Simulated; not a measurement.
Molecular dynamics of CHClFNO₂Si (part 1 of 2)

System: CHClFNO₂Si, SMILES O=C1N[Si](F)(Cl)O1.
Method: UKS BLYP/6-31G*.

The geometry comes from this level: PBE0-D4/def2-TZVP.

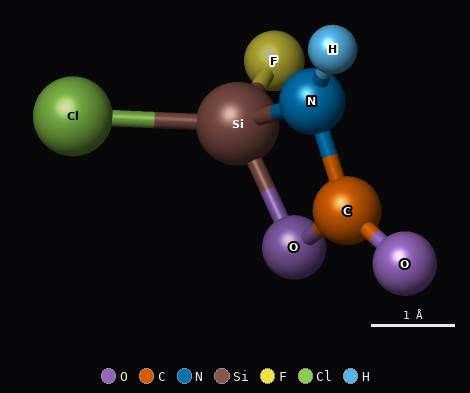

*The starting structure (ball-and-stick view, seen at a tilt).*

## The input
```yaml
crystal:
  periodic: [false, false, false]
  atoms:
    - {symbol: O, position_ang: [0.387931, -2.399555, 0.125444]}
    - {symbol: C, position_ang: [0.127503, -1.247176, 0.070264]}
    - {symbol: N, position_ang: [0.808373, -0.156287, -0.460255]}
    - {symbol: Si, position_ang: [-0.465365, 0.846804, 0.066473]}
    - {symbol: F, position_ang: [-1.335688, 1.544181, -1.037633]}
    - {symbol: Cl, position_ang: [-0.118084, 2.209495, 1.491973]}
    - {symbol: O, position_ang: [-1.028517, -0.633849, 0.570876]}
    - {symbol: H, position_ang: [1.715846, -0.220716, -0.882943]}
basis:
  gaussian: {orbitals: "6-31G*"}
magnetization: {spin_polarized: true, initial_magnetization: 0}
hamiltonian: {xc: {name: BLYP}}
md: {timestep: 0.5 fs, n_steps: 30, ensemble: nvt_langevin, temperature: 1500, initial_velocities: maxwell_boltzmann, friction: 0.01, seed: 681}
```

Machine: 4 threads of Arm Neoverse V2, 23 GiB of memory available, shared host.

Command:
```bash
dft run in.yaml --threads 4 --pin off --events-out ev --progress --plain --max-ram 10444MiB
```

## Log
```
Functional definition: BLYP
  name "BLYP"
  cite "Becke, Phys. Rev. A 38, 3098 (1988) doi:10.1103/PhysRevA.38.3098"
  cite "Lee, Yang & Parr, Phys. Rev. B 37, 785 (1988) doi:10.1103/PhysRevB.37.785"
  parameter beta = 0.0042
  parameter a = 0.04918
  parameter b = 0.132
  parameter c = 0.2533
  parameter d = 0.349
  exchange = b88_x(beta = beta)
  correlation = lyp_c(a = a, b = b, c = c, d = d)
1206 factors; their error is unknown
mean field evaluation 1: about -29744.3701 eV, gradient 5.9e1 eV
mean field evaluation 2: about -29707.4864 eV, gradient 1.1e2 eV
mean field evaluation 4: about -29755.8867 eV, gradient 9.6e0 eV
mean field evaluation 8: about -29756.2155 eV, gradient 1.3e-1 eV
mean field evaluation 16: about -29756.1317 eV, gradient 1.4e-3 eV
mean field -29756.13172443 eV, -1093.5176714424 hartree, gradient 2.2e-5 eV, S^2 0.000000; 0 other end points of the search recorded, 0 dependent functions left out
the calculation of the forces begins
reference -29756.13202238 eV, -1093.5176823918 hartree; 35, 35 occupied and 80, 80 virtual orbitals, 1206 factors
md step     0: t =     0.00 fs  T =  1312.5 K  F+E_penalty+E_count = -29756.13172443 eV  E_kin = 1.357230 eV  (33 SCF iters)
these checks for a lower state are left out or cut short: starts, cluster_reference, orbital_swaps, neighbouring_geometries, increment
1206 factors; their error is unknown
mean field -29756.10302802 eV, -1093.5166168688 hartree, gradient 1.6e-5 eV, S^2 0.000000; 0 other end points of the search recorded, 0 dependent functions left out
the calculation of the forces begins
reference -29756.10332549 eV, -1093.5166278004 hartree; 35, 35 occupied and 80, 80 virtual orbitals, 1206 factors
md step     1: t =     0.50 fs  T =  1282.9 K  F+E_penalty+E_count = -29756.10302802 eV  E_kin = 1.326620 eV  (34 SCF iters)
[... from here on the SCF iterations and repeated set-up lines of each step are left out, up to the last step ...]
md step     2: t =     1.00 fs  T =  1255.5 K  F+E_penalty+E_count = -29756.06243724 eV  E_kin = 1.298261 eV  (33 SCF iters)
md step     3: t =     1.50 fs  T =  1203.3 K  F+E_penalty+E_count = -29756.00745368 eV  E_kin = 1.244294 eV  (33 SCF iters)
md step     4: t =     2.00 fs  T =  1081.2 K  F+E_penalty+E_count = -29755.93849473 eV  E_kin = 1.118010 eV  (33 SCF iters)
md step     5: t =     2.50 fs  T =   985.8 K  F+E_penalty+E_count = -29755.86372840 eV  E_kin = 1.019440 eV  (33 SCF iters)
md step     6: t =     3.00 fs  T =   928.8 K  F+E_penalty+E_count = -29755.78967111 eV  E_kin = 0.960460 eV  (33 SCF iters)
md step     7: t =     3.50 fs  T =   812.3 K  F+E_penalty+E_count = -29755.72149001 eV  E_kin = 0.839994 eV  (33 SCF iters)
md step     8: t =     4.00 fs  T =   713.2 K  F+E_penalty+E_count = -29755.66630913 eV  E_kin = 0.737501 eV  (33 SCF iters)
md step     9: t =     4.50 fs  T =   644.1 K  F+E_penalty+E_count = -29755.62100373 eV  E_kin = 0.666035 eV  (34 SCF iters)
md step    10: t =     5.00 fs  T =   590.5 K  F+E_penalty+E_count = -29755.58046073 eV  E_kin = 0.610648 eV  (34 SCF iters)
md step    11: t =     5.50 fs  T =   573.4 K  F+E_penalty+E_count = -29755.54638939 eV  E_kin = 0.592973 eV  (34 SCF iters)
md step    12: t =     6.00 fs  T =   595.4 K  F+E_penalty+E_count = -29755.51671968 eV  E_kin = 0.615648 eV  (34 SCF iters)
md step    13: t =     6.50 fs  T =   629.6 K  F+E_penalty+E_count = -29755.48524720 eV  E_kin = 0.651016 eV  (34 SCF iters)
md step    14: t =     7.00 fs  T =   615.2 K  F+E_penalty+E_count = -29755.44943546 eV  E_kin = 0.636122 eV  (35 SCF iters)
md step    15: t =     7.50 fs  T =   622.6 K  F+E_penalty+E_count = -29755.41090763 eV  E_kin = 0.643836 eV  (35 SCF iters)
md step    16: t =     8.00 fs  T =   553.2 K  F+E_penalty+E_count = -29755.37335921 eV  E_kin = 0.572055 eV  (35 SCF iters)
md step    17: t =     8.50 fs  T =   535.5 K  F+E_penalty+E_count = -29755.35054765 eV  E_kin = 0.553719 eV  (35 SCF iters)
md step    18: t =     9.00 fs  T =   551.5 K  F+E_penalty+E_count = -29755.35578718 eV  E_kin = 0.570264 eV  (35 SCF iters)
md step    19: t =     9.50 fs  T =   618.0 K  F+E_penalty+E_count = -29755.38640634 eV  E_kin = 0.639087 eV  (34 SCF iters)
md step    20: t =    10.00 fs  T =   635.7 K  F+E_penalty+E_count = -29755.43072082 eV  E_kin = 0.657390 eV  (35 SCF iters)
md step    21: t =    10.50 fs  T =   712.8 K  F+E_penalty+E_count = -29755.48240100 eV  E_kin = 0.737091 eV  (35 SCF iters)
md step    22: t =    11.00 fs  T =   796.8 K  F+E_penalty+E_count = -29755.53122188 eV  E_kin = 0.823935 eV  (35 SCF iters)
md step    23: t =    11.50 fs  T =   771.1 K  F+E_penalty+E_count = -29755.56849688 eV  E_kin = 0.797336 eV  (34 SCF iters)
md step    24: t =    12.00 fs  T =   771.9 K  F+E_penalty+E_count = -29755.59414476 eV  E_kin = 0.798239 eV  (35 SCF iters)
md step    25: t =    12.50 fs  T =   828.1 K  F+E_penalty+E_count = -29755.61087586 eV  E_kin = 0.856346 eV  (35 SCF iters)
md step    26: t =    13.00 fs  T =   933.7 K  F+E_penalty+E_count = -29755.62171630 eV  E_kin = 0.965469 eV  (35 SCF iters)
md step    27: t =    13.50 fs  T =   966.1 K  F+E_penalty+E_count = -29755.63449355 eV  E_kin = 0.999003 eV  (35 SCF iters)
md step    28: t =    14.00 fs  T =   983.4 K  F+E_penalty+E_count = -29755.65229795 eV  E_kin = 1.016955 eV  (35 SCF iters)
md step    29: t =    14.50 fs  T =   994.6 K  F+E_penalty+E_count = -29755.67218590 eV  E_kin = 1.028455 eV  (36 SCF iters)
these checks for a lower state are left out or cut short: starts, cluster_reference, orbital_swaps, neighbouring_geometries, increment
1206 factors; their error is unknown
mean field -29755.69072510 eV, -1093.5014650157 hartree, gradient 2.4e-5 eV, S^2 0.000000; 0 other end points of the search recorded, 0 dependent functions left out
the calculation of the forces begins
reference -29755.69102137 eV, -1093.5014759036 hartree; 35, 35 occupied and 80, 80 virtual orbitals, 1206 factors
1206 factors; their error is unknown
mean field evaluation 256: about -29689.7127 eV, gradient 1.3e2 eV
mean field -29755.69072510 eV, -1093.5014650157 hartree, gradient 3.0e-5 eV, S^2 0.000000; 1 other end points of the search recorded, 0 dependent functions left out
the calculation of the forces begins
reference -29755.69102137 eV, -1093.5014759036 hartree; 35, 35 occupied and 80, 80 virtual orbitals, 1206 factors
md step    30: t =    15.00 fs  T =   937.7 K  F+E_penalty+E_count = -29755.69072510 eV  E_kin = 0.969646 eV  (35 SCF iters)
```

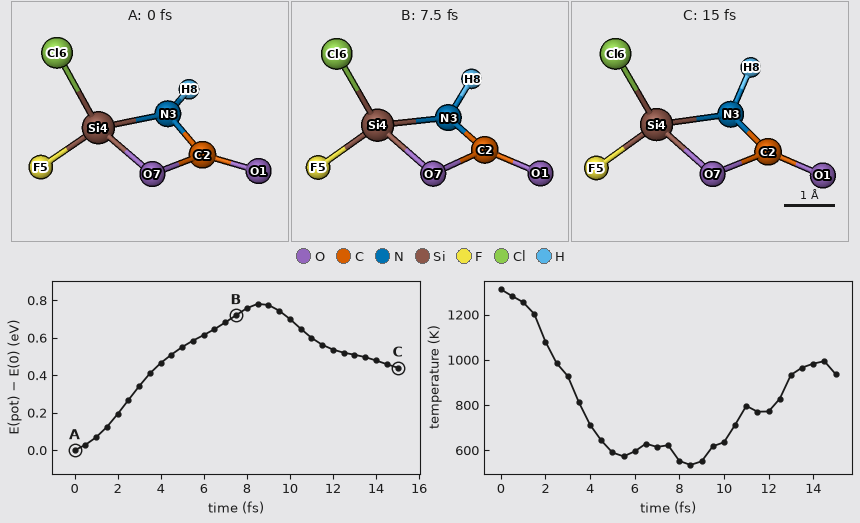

*Frames of the molecular dynamics (ball-and-stick, seen at a tilt) above the curves, on which the letters mark them.*

The trajectory kept here has 31 frames over 15 fs. The temperature starts at 1312 K, ranges from 535 to 1312 K and averages 763 K over the second half. The potential energy ends 0.441 eV above its first value. After an unweighted best fit of the last frame on the first, the root-mean-square displacement is 0.19 Å, and H8 has moved furthest (0.36 Å).

```
Total energy: -29755.69102137 eV, -1093.5014759036 hartree
Atom 0 at     0.388493    -2.514072     0.133393 Å, force     0.207486     0.644049     0.935533 eV/Å
Atom 1 at     0.200298    -1.323139     0.211879 Å, force    -1.085521     1.058389    -2.268620 eV/Å
Atom 2 at     0.880625    -0.196723    -0.475788 Å, force     1.179149     0.546804     1.602124 eV/Å
Atom 3 at    -0.445717     0.903181     0.082983 Å, force    -0.604816    -2.952774    -2.517145 eV/Å
Atom 4 at    -1.384983     1.588899    -1.069821 Å, force     0.739724    -0.506558     0.582723 eV/Å
Atom 5 at    -0.231960     2.228162     1.485948 Å, force     0.440387     1.697589     1.848094 eV/Å
Atom 6 at    -1.041289    -0.649921     0.556578 Å, force     0.276080    -0.183905     0.474395 eV/Å
Atom 7 at     1.904039    -0.058546    -0.223716 Å, force    -1.152489    -0.303593    -0.657104 eV/Å
Dipole moment:     0.418405     0.646657     0.170980 e Å
```

## Trajectory as extended XYZ (Å, eV, eV/Å), 31 frames, from step=0 to step=30
```
8
Properties=species:S:1:pos:R:3:forces:R:3 step=0 time_fs=0.0 energy=-29756.13172 temperature=1312.5
O     0.3879   -2.3996    0.1254    0.5242  -2.2626   0.0934
C     0.1275   -1.2472    0.0703    0.0645   0.5676  -0.1545
N     0.8084   -0.1563   -0.4603    0.6684   0.4192  -0.4126
Si   -0.4654    0.8468    0.0665    0.2259   0.3570   0.1807
F    -1.3357    1.5442   -1.0376   -0.7943   0.6159  -1.0284
Cl   -0.1181    2.2095    1.4920    0.2057   0.6777   0.7496
O    -1.0285   -0.6338    0.5709   -1.4424  -0.3456   0.8248
H     1.7158   -0.2207   -0.8829    0.5479  -0.0292  -0.2530
8
Properties=species:S:1:pos:R:3:forces:R:3 step=1 time_fs=0.5 energy=-29756.10303 temperature=1282.9
O     0.3871   -2.4007    0.1259    0.6699  -2.5531   0.1492
C     0.1361   -1.2492    0.0771   -0.3128   0.8160  -0.2041
N     0.7985   -0.1592   -0.4592    1.4415   0.4374  -0.7216
Si   -0.4629    0.8488    0.0672   -0.0332   0.4012   0.0808
F    -1.3378    1.5460   -1.0386   -0.6942   0.5536  -0.9217
Cl   -0.1206    2.2097    1.4910    0.2274   0.7244   0.7957
O    -1.0227   -0.6339    0.5641   -1.6949  -0.4135   1.0214
H     1.7261   -0.2229   -0.8467    0.3963   0.0341  -0.1997
8
Properties=species:S:1:pos:R:3:forces:R:3 step=2 time_fs=1.0 energy=-29756.06244 temperature=1255.5
O     0.3857   -2.4020    0.1264    0.7957  -2.7645   0.2018
C     0.1445   -1.2504    0.0843   -0.6909   0.9564  -0.2414
N     0.7887   -0.1623   -0.4586    2.3841   0.4696  -1.0717
Si   -0.4603    0.8512    0.0681   -0.3089   0.4415  -0.0280
F    -1.3401    1.5480   -1.0396   -0.5873   0.4882  -0.8093
Cl   -0.1235    2.2098    1.4902    0.2521   0.7789   0.8490
O    -1.0178   -0.6334    0.5580   -1.9199  -0.4733   1.2044
H     1.7390   -0.2243   -0.8113    0.0750   0.1032  -0.1049
8
Properties=species:S:1:pos:R:3:forces:R:3 step=3 time_fs=1.5 energy=-29756.00745 temperature=1203.3
O     0.3841   -2.4037    0.1273    0.8922  -2.8559   0.2478
C     0.1524   -1.2509    0.0911   -1.0379   0.9427  -0.2623
N     0.7792   -0.1653   -0.4582    3.4713   0.5182  -1.4399
Si   -0.4577    0.8535    0.0691   -0.5880   0.4917  -0.1442
F    -1.3426    1.5504   -1.0406   -0.4776   0.4192  -0.6949
Cl   -0.1268    2.2096    1.4894    0.2789   0.8389   0.9091
O    -1.0133   -0.6327    0.5524   -2.1351  -0.5282   1.3770
H     1.7551   -0.2250   -0.7768   -0.4038   0.1733   0.0073
8
Properties=species:S:1:pos:R:3:forces:R:3 step=4 time_fs=2.0 energy=-29755.93849 temperature=1081.2
O     0.3828   -2.4055    0.1282    0.9673  -2.8656   0.2885
C     0.1600   -1.2508    0.0976   -1.3510   0.8187  -0.2682
N     0.7708   -0.1685   -0.4580    4.5408   0.6001  -1.7625
Si   -0.4554    0.8560    0.0698   -0.8493   0.5203  -0.2625
F    -1.3451    1.5534   -1.0417   -0.3692   0.3477  -0.5825
Cl   -0.1304    2.2092    1.4883    0.3059   0.9021   0.9737
O    -1.0090   -0.6325    0.5474   -2.3338  -0.5584   1.5289
H     1.7723   -0.2253   -0.7427   -0.9109   0.2351   0.0845
8
Properties=species:S:1:pos:R:3:forces:R:3 step=5 time_fs=2.5 energy=-29755.86373 temperature=985.8
O     0.3816   -2.4076    0.1289    1.0209  -2.7988   0.3285
C     0.1669   -1.2504    0.1041   -1.6264   0.6026  -0.2763
N     0.7637   -0.1720   -0.4578    5.3988   0.7164  -1.9840
Si   -0.4532    0.8585    0.0706   -1.0807   0.5252  -0.3883
F    -1.3476    1.5567   -1.0426   -0.2621   0.2744  -0.4719
Cl   -0.1339    2.2087    1.4874    0.3320   0.9652   1.0396
O    -1.0049   -0.6326    0.5430   -2.5196  -0.5700   1.6691
H     1.7858   -0.2264   -0.7087   -1.2630   0.2851   0.0833
8
Properties=species:S:1:pos:R:3:forces:R:3 step=6 time_fs=3.0 energy=-29755.78967 temperature=928.8
O     0.3807   -2.4106    0.1295    1.0467  -2.5895   0.3668
C     0.1734   -1.2495    0.1110   -1.8860   0.2327  -0.2765
N     0.7574   -0.1755   -0.4574    6.0824   0.8433  -2.1353
Si   -0.4508    0.8610    0.0714   -1.3047   0.5126  -0.5053
F    -1.3502    1.5596   -1.0435   -0.1586   0.2044  -0.3682
Cl   -0.1374    2.2085    1.4865    0.3572   1.0260   1.1031
O    -1.0016   -0.6329    0.5391   -2.6724  -0.5643   1.7920
H     1.7946   -0.2292   -0.6745   -1.4647   0.3347   0.0234
8
Properties=species:S:1:pos:R:3:forces:R:3 step=7 time_fs=3.5 energy=-29755.72149 temperature=812.3
O     0.3797   -2.4145    0.1304    1.0490  -2.2318   0.4003
C     0.1797   -1.2480    0.1176   -2.1470  -0.2910  -0.2538
N     0.7522   -0.1788   -0.4565    6.6127   0.9863  -2.2377
Si   -0.4486    0.8635    0.0721   -1.5191   0.4705  -0.6056
F    -1.3526    1.5621   -1.0444   -0.0646   0.1432  -0.2796
Cl   -0.1409    2.2085    1.4854    0.3825   1.0869   1.1660
O    -0.9995   -0.6335    0.5361   -2.7633  -0.5419   1.8804
H     1.7997   -0.2318   -0.6407   -1.5502   0.3778  -0.0700
8
Properties=species:S:1:pos:R:3:forces:R:3 step=8 time_fs=4.0 energy=-29755.66631 temperature=713.2
O     0.3787   -2.4190    0.1313    1.0323  -1.7788   0.4316
C     0.1858   -1.2462    0.1237   -2.3879  -0.8886  -0.2241
N     0.7486   -0.1818   -0.4559    6.9229   1.1468  -2.2789
Si   -0.4468    0.8659    0.0728   -1.7001   0.4111  -0.7100
F    -1.3547    1.5646   -1.0454    0.0214   0.0869  -0.2006
Cl   -0.1444    2.2085    1.4841    0.4074   1.1481   1.2296
O    -0.9983   -0.6336    0.5337   -2.8015  -0.5272   1.9389
H     1.8006   -0.2318   -0.6079   -1.4945   0.4017  -0.1864
8
Properties=species:S:1:pos:R:3:forces:R:3 step=9 time_fs=4.5 energy=-29755.62100 temperature=644.1
O     0.3777   -2.4240    0.1324    1.0025  -1.2761   0.4618
C     0.1909   -1.2443    0.1292   -2.5988  -1.5209  -0.1933
N     0.7460   -0.1848   -0.4555    7.0604   1.3254  -2.2811
Si   -0.4451    0.8684    0.0738   -1.8599   0.3311  -0.8278
F    -1.3566    1.5672   -1.0464    0.1059   0.0308  -0.1210
Cl   -0.1478    2.2088    1.4830    0.4316   1.2093   1.2941
O    -0.9979   -0.6337    0.5318   -2.8019  -0.5067   1.9741
H     1.7984   -0.2295   -0.5768   -1.3398   0.4071  -0.3068
8
Properties=species:S:1:pos:R:3:forces:R:3 step=10 time_fs=5.0 energy=-29755.58046 temperature=590.5
O     0.3767   -2.4290    0.1333    0.9760  -0.8153   0.4925
C     0.1954   -1.2428    0.1343   -2.7885  -2.0936  -0.1715
N     0.7443   -0.1878   -0.4556    7.0600   1.5144  -2.2545
Si   -0.4434    0.8711    0.0752   -1.9993   0.2046  -0.9712
F    -1.3582    1.5698   -1.0478    0.1910  -0.0262  -0.0360
Cl   -0.1509    2.2094    1.4815    0.4559   1.2780   1.3674
O    -0.9979   -0.6343    0.5302   -2.7779  -0.4645   1.9937
H     1.7941   -0.2262   -0.5476   -1.1172   0.4027  -0.4205
```

Time and hardware: the run behind this (8 atoms in its input) took 54 s on 4 threads of Arm Neoverse V2. The machine was shared with other jobs. The program was a development build.
